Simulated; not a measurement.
**Run report: AlCo2, single-point calculation**

AlCo2 (Fm-3m, 3 atoms in the cell), computed with DFT, PBE, plane waves, PAW, spin-polarised.

The structure was made by a generator, so it may or may not be a known phase. Figures and captions count atoms from 1; the log counts them from 0 in places.

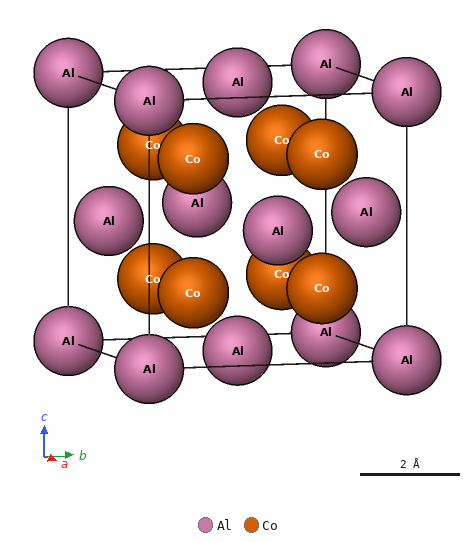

Figure 1. The structure as given in the input (spheres-only view of the cell 4 times as large as that of the calculation, set on its symmetry axes, seen slightly off an axis).

Input
```yaml
crystal:
  lattice:
    - [0.0, 2.7375679469, 2.7375679469]
    - [2.7375679469, 0.0, 2.7375679469]
    - [2.7375679469, 2.7375679469, 0.0]
  atoms:
    - { symbol: Al, position: [0.0, 0.0, 0.0] }
    - { symbol: Co, position: [0.75, 0.75, 0.75], spin: 1.25 }
    - { symbol: Co, position: [0.25, 0.25, 0.25], spin: 1.25 }
basis:
  ecutwfc: 420
  ecutrho_ratio: 8
kpoints:
  mp_grid: { grid: [14, 14, 14] }
hamiltonian:
  xc: pbe
scf:
  occupations: { method: gaussian, width: 0.1 }
output:
  forces: true
  eigenvalues: true
  stress: true
magnetization:
  spin_polarized: true
```

Hardware: 1 thread of Arm Neoverse V2, 24 GiB of memory available, shared host.

Command:
```bash
dft run input.yaml --threads 1 --pin off --max-ram 2560MiB --backend cpu --events-out ev --progress --plain --runs-dir out
```

Output
```
Engine: dft, aarch64-unknown-linux-gnu
Pseudopotentials: kind: paw
Pseudopotential: Al, paw, valence charge 3, recommended cutoff 420 eV (normal), Al.paw
Pseudopotential: Co, paw, valence charge 17, recommended cutoff 420 eV (normal), Co.paw
Functional definition: PBE
  parameter kappa = 0.804
  parameter beta = 0.06672455060314922
  exchange = pbe_x(kappa = kappa, mu = beta*pi^2/3)
  correlation = pbe_c(beta = beta)
Crystal: 3 atoms, lattice volume = 41.032 Å³
Basis set: ecut = 420 eV, 821 PW (Γ), exchange–correlation on 80×80×80 points (8 copies of the dense FFT grid, shifted against one another)
Bands: 24, of which v1, the nominal top of the filled ones, is band 19 counted from 1 (18 counted from 0)
Symmetry: 48 space group operations
Space group: Fm-3m (ITA 225), of the structure as read, at distance tolerance 3.4e-5 Å
Magnetic group: BNS 225.116 (UNI 1618), of the structure as read, at distance tolerance 3.4e-5 Å
k-points: 104 of 2744
Non-local potential: Al, projectors of the file, l = 0: 2, l = 1: 2, l = 2: 1
Non-local potential: Co, projectors of the file, l = 0: 3, l = 1: 2, l = 2: 3, l = 3: 1
PAW form: soft (Blöchl's): semilocal exchange-correlation on the pseudo side does not see the compensation charge
PAW one-centre angular grid: Al, 110 points (default); XC on 64 Gauss nodes
PAW one-centre angular grid: Co, 590 points (default); XC on 64 Gauss nodes
Initial density: superposition of atomic densities (chi_scale 0.1, normalization cell)
Starting moments: Σ|m| = 2.5 μB on 2 of 3 sites
Initial wavefunctions: pseudopotential atomic-orbital guess
Functional: x = pbe(κ = 0.804, μ = 0.2195149727645171), c = pbe(β = 0.06672455060314922)
SCF iter   1: F=—  HF=-10787.237845 eV  |F-HF|=—  |Δ(HF+E_count)|=         —  Δρ=4.75e-2 (↑2.49e-2 ↓4.75e-2)  dr2=1.16e0  dr2_m=8.77e-2  M=2.426 μB ∫|m|=2.609 μB  β_m=0.30  ethr=3.10e-3  ⟨swp⟩=5.2  Hψ=18507  notcnv=0
Mixer restart at iter 1: flushing history
preconditioner: auto → Kerker (q_TF=auto, 2.682 Å⁻¹)  [metal: Δε(μ)=0.001 eV  Ē_g=5.843 eV  σ=0.100 eV  W_gap=0.00  n_scr=14 (ndim 8)  ℏωp=26.6 eV  f_vac=0.000  D(μ)=4.61/eV (n_scr^D=58)]
spin=Collinear: Kerker preconditioning applied to the charge; magnetization (m = ρ↑ − ρ↓) channel mixes plain (no charge-response kernel on spin).
SCF iter   2: F=—  HF=-10786.968951 eV  |F-HF|=—  |Δ(HF+E_count)|=   2.69e-1  Δρ=1.69e-2 (↑1.69e-2 ↓1.25e-2)  dr2=1.86e-1  dr2_m=3.34e-2  M=2.343 μB ∫|m|=2.566 μB  β_m=0.33  ethr=3.10e-3  ⟨swp⟩=2.2  Hψ=8074  notcnv=0  defer=97
SCF iter   3: F=—  HF=-10787.644164 eV  |F-HF|=—  |Δ(HF+E_count)|=   6.75e-1  Δρ=1.28e-2 (↑1.28e-2 ↓1.20e-2)  dr2=2.24e-1  dr2_m=4.83e-3  M=2.229 μB ∫|m|=2.486 μB  β_m=0.66  ethr=5.02e-4  ⟨swp⟩=2.5  Hψ=7448  notcnv=0  defer=97
SCF iter   4: F=—  HF=-10788.656876 eV  |F-HF|=—  |Δ(HF+E_count)|=         —  Δρ=1.90e-2 (↑1.26e-2 ↓1.90e-2)  dr2=3.80e-1  dr2_m=5.23e-3  M=2.059 μB ∫|m|=2.372 μB  β_m=0.66  ethr=5.02e-4  ⟨swp⟩=2.0  Hψ=7970  notcnv=0  defer=96
Mixer restart at iter 4: flushing history
SCF iter   5: F=—  HF=-10788.863349 eV  |F-HF|=—  |Δ(HF+E_count)|=   2.06e-1  Δρ=1.38e-2 (↑1.38e-2 ↓7.05e-3)  dr2=6.17e-2  dr2_m=8.45e-3  M=2.001 μB ∫|m|=2.327 μB  β_m=0.61  ethr=5.02e-4  ⟨swp⟩=2.1  Hψ=11543  notcnv=0  defer=121
SCF iter   6: F=—  HF=-10788.819693 eV  |F-HF|=—  |Δ(HF+E_count)|=   4.37e-2  Δρ=1.00e-2 (↑3.74e-3 ↓1.00e-2)  dr2=8.19e-2  dr2_m=5.56e-3  M=1.962 μB ∫|m|=2.300 μB  β_m=0.65  ethr=1.67e-4  ⟨swp⟩=2.1  Hψ=9498  notcnv=0  defer=121
SCF iter   7: F=—  HF=-10788.822689 eV  |F-HF|=—  |Δ(HF+E_count)|=   3.00e-3  Δρ=5.58e-3 (↑4.62e-3 ↓5.58e-3)  dr2=2.17e-2  dr2_m=1.24e-4  M=1.939 μB ∫|m|=2.279 μB  β_m=0.72  ethr=1.67e-4  ⟨swp⟩=2.0  Hψ=8876  notcnv=0  defer=123
SCF iter   8: F=—  HF=-10788.821643 eV  |F-HF|=—  |Δ(HF+E_count)|=   1.05e-3  Δρ=2.73e-3 (↑2.73e-3 ↓2.69e-3)  dr2=6.11e-3  dr2_m=1.44e-6  M=1.942 μB ∫|m|=2.284 μB  β_m=0.86  ethr=5.86e-5  ⟨swp⟩=1.2  Hψ=5874  notcnv=0  defer=123
SCF iter   9: F=—  HF=-10788.821138 eV  |F-HF|=—  |Δ(HF+E_count)|=   5.05e-4  Δρ=9.25e-4 (↑5.35e-4 ↓9.25e-4)  dr2=5.43e-4  dr2_m=1.93e-5  M=1.944 μB ∫|m|=2.286 μB  β_m=0.93  ethr=1.65e-5  ⟨swp⟩=2.1  Hψ=6741  notcnv=0  defer=124
SCF iter  10: F=—  HF=-10788.821142 eV  |F-HF|=—  |Δ(HF+E_count)|=   3.94e-6  Δρ=4.41e-4 (↑1.52e-4 ↓4.41e-4)  dr2=9.74e-5  dr2_m=9.67e-6  M=1.945 μB ∫|m|=2.288 μB  β_m=0.96  ethr=1.47e-6  ⟨swp⟩=2.6  Hψ=8752  notcnv=0  defer=125
SCF iter  11: F=—  HF=-10788.821145 eV  |F-HF|=—  |Δ(HF+E_count)|=   2.34e-6  Δρ=2.91e-5 (↑1.71e-5 ↓2.91e-5)  dr2=2.74e-7  dr2_m=1.51e-7  M=1.947 μB ∫|m|=2.289 μB  β_m=0.98  ethr=2.63e-7  ⟨swp⟩=2.0  Hψ=7052  notcnv=0  defer=125
SCF iter  12: F=—  HF=-10788.821145 eV  |F-HF|=—  |Δ(HF+E_count)|=   1.87e-7  Δρ=3.98e-5 (↑1.19e-5 ↓3.98e-5)  dr2=7.45e-7  dr2_m=8.64e-8  M=1.946 μB ∫|m|=2.289 μB  β_m=0.98  ethr=7.39e-10  ⟨swp⟩=2.1  Hψ=8598  notcnv=0  defer=125
SCF iter  13: F=—  HF=-10788.821145 eV  |F-HF|=—  |Δ(HF+E_count)|=   5.79e-8  Δρ=2.51e-6 (↑2.51e-6 ↓2.23e-6)  dr2=1.09e-9  dr2_m=1.64e-9  M=1.946 μB ∫|m|=2.289 μB  β_m=0.99  ethr=7.39e-10  ⟨swp⟩=2.0  Hψ=7244  notcnv=0  defer=125
SCF iter  14: F=-10788.821145 eV  HF=-10788.821145 eV  |F-HF|=5.46e-12  |Δ(HF+E_count)|=  8.84e-10  Δρ=6.11e-7 (↑6.11e-7 ↓3.57e-7)  dr2=3.89e-11  dr2_m=5.36e-11  M=1.946 μB ∫|m|=2.289 μB  ethr=2.94e-12  ⟨swp⟩=3.4  Hψ=16334  notcnv=0
SCF 1 converged in 14 iterations: F = -10788.821145 eV  dr2 = 3.89e-11
  greatest PAW one-centre occupation: 1.001 electrons in one spin orbital (limit 2), on the Co atom at site 2 (counted from 0), in its partial waves of l = 1
```

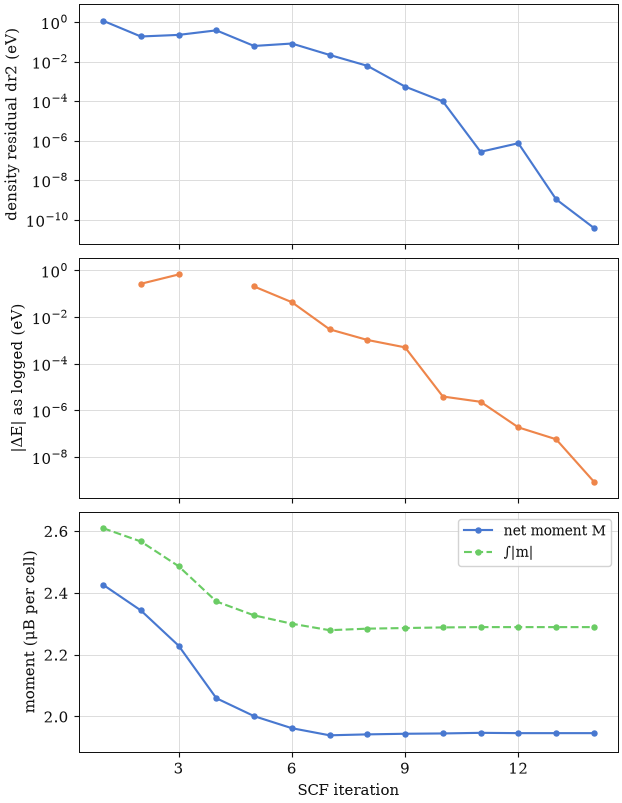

Figure 2. Convergence of the self-consistent field: density residual dr2, size of the energy change and magnetic moment against the SCF iteration. The residual comes down, with one marked jump up, by a factor of about 2.5, at step 12. The net moment goes from 2.4 to 1.9 μB per cell.

```
SCF converged after 14 iterations
Magnetization: 1.9463 μB (19.4732 up, 17.5268 down)
Absolute magnetization: 2.2888 μB (∫|ρ↑−ρ↓|, with the PAW one-centre terms)
Spin contamination: 0.0442 ħ² per cell (⟨S²⟩ above its minimum at these occupations)
Per-site moments (μB) at R_I (Å): [(-0.06090369682838526, 0.9779563969730813), (1.043328855611928, 0.9779563969730813), (1.043328855611928, 0.9779563969730813)]
Free energy (F): -10788.821145 eV
Harris-Foulkes:  -10788.821145 eV  (|F-HF|=5.46e-12)
Internal energy: -10788.798947 eV  (E = F + TS)
E sigma→0 (E₀):  -10788.810046 eV
Entropy (-TS):   -0.022198 eV (-7.399 meV/atom)
Fermi energy:    11.919717 eV
--- Per-component energies (eV) ---
  E_band       = -673.649141
  E_kinetic    = 933.402719
  E_local      = -7308.440367  (includes V_loc(G=0)·N_el)
  E_nonlocal   = 927.508098
  E_hartree    = 3102.199372
  E_xc         = -356.422986
  E_vxc        = -437.377010  (∫ρ·V_xc dr)
  E_paw        = -3504.555081  (= ΣΔE_a)
  E_vpaw       = -993.141297  (= ΣTr[D̂ρ^β])
  E_aug_tail   = -0.000008  (compensation charges beyond the density's cutoff)
  E_ewald      = -4582.490694
  E_smearing   = -0.022198  (= −TS)
  E_closure    = -0.000000  (closes the sum)
  Σ components = -10788.821145   (vs F -10788.821145, Δ=0.00e0)
--- Forces (eV/Å), atoms counted from 1 ---
  atom   1  Al    -0.00000000     0.00000000    -0.00000000
  atom   2  Co    -0.00000000     0.00000000    -0.00000000
  atom   3  Co    -0.00000000     0.00000000     0.00000000
  max |Σ_I F_I| component: 1.45e-18 eV/Å
--- Stress (GPa, compression-positive) ---
       -0.000451      -0.000000       0.000000
       -0.000000      -0.000451       0.000000
        0.000000       0.000000      -0.000451
  P = ⅓ Tr σ = -0.0005 GPa (-0.005 kbar)
--- Band table (eV; the first three rows and the last of 208) ---
  k-point 0 ↑: bands = ["-83.1197", "-83.1046", "-46.4337", "-46.4337", "-46.4337", "-46.3831", "-46.3831", "-46.3831", "3.1419", "8.7963", "8.7963", "8.7963", "9.1552", "9.1552", "11.0998", "11.0998", "11.0998", "11.7874", "11.7874", "17.1971", "17.1971", "17.1971", "19.4198", "19.4198"]
  k-point 1 ↑: bands = ["-83.1196", "-83.1047", "-46.4331", "-46.4331", "-46.4331", "-46.3838", "-46.3837", "-46.3837", "3.2185", "8.7798", "8.8209", "8.8209", "9.1778", "9.1778", "11.0778", "11.0811", "11.0811", "11.7327", "11.7327", "16.5045", "17.1640", "17.1640", "19.5074", "19.5074"]
  k-point 2 ↑: bands = ["-83.1190", "-83.1052", "-46.4313", "-46.4312", "-46.4312", "-46.3859", "-46.3856", "-46.3856", "3.4461", "8.7290", "8.8918", "8.8918", "9.2464", "9.2464", "11.0142", "11.0244", "11.0244", "11.5799", "11.5799", "15.1746", "17.0937", "17.0937", "19.6580", "19.6580"]
  k-point 103 ↓: bands = ["-81.8918", "-81.8906", "-45.2520", "-45.2503", "-45.2225", "-45.2081", "-45.1809", "-45.1796", "7.0478", "8.2947", "8.8893", "9.8994", "10.6458", "10.8153", "11.0633", "11.5483", "11.5801", "11.8131", "12.0911", "12.3254", "13.5185", "13.5521", "20.0031", "20.8054"]
```

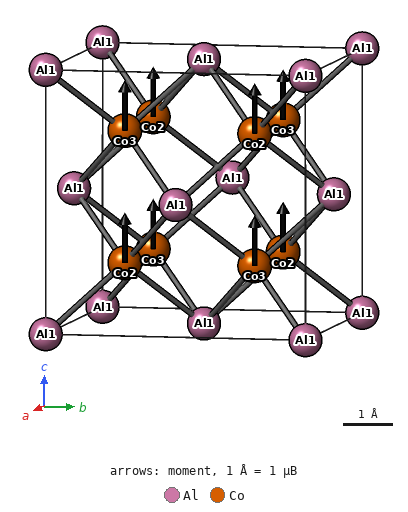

Figure 3. Magnetic moments of the sites as black arrows (ball-and-stick view of the cell 4 times as large as that of the calculation, set on its symmetry axes, seen slightly off an axis; atoms are numbered from 1 in the order of the input); small moments hardly show. The run is collinear, so the axis drawn is arbitrary. Site moments: Co2, Co3 (1.04 μB); Al1 (−0.06 μB). They are counted near the atoms and needn't add up to the moment of the cell.

Key numbers

- outcome: converged
- space group (tolerance 0.01 Å): Fm-3m (225)
- electrons treated: 37
- free energy: −10788.8211 eV
- Fermi energy: 11.920 eV
- gap on the k-point mesh: none (metallic)
- net moment of the cell: 1.95 μB
- integrated absolute moment: 2.29 μB
- pressure: 0.00 GPa
- largest force (length of the vector): under 0.001 eV/Å
- wall time: 15 s
- peak memory: 0.49 GiB

Remarks

Settings chosen away from the usual ones: basis.ecutrho_ratio set to 8.
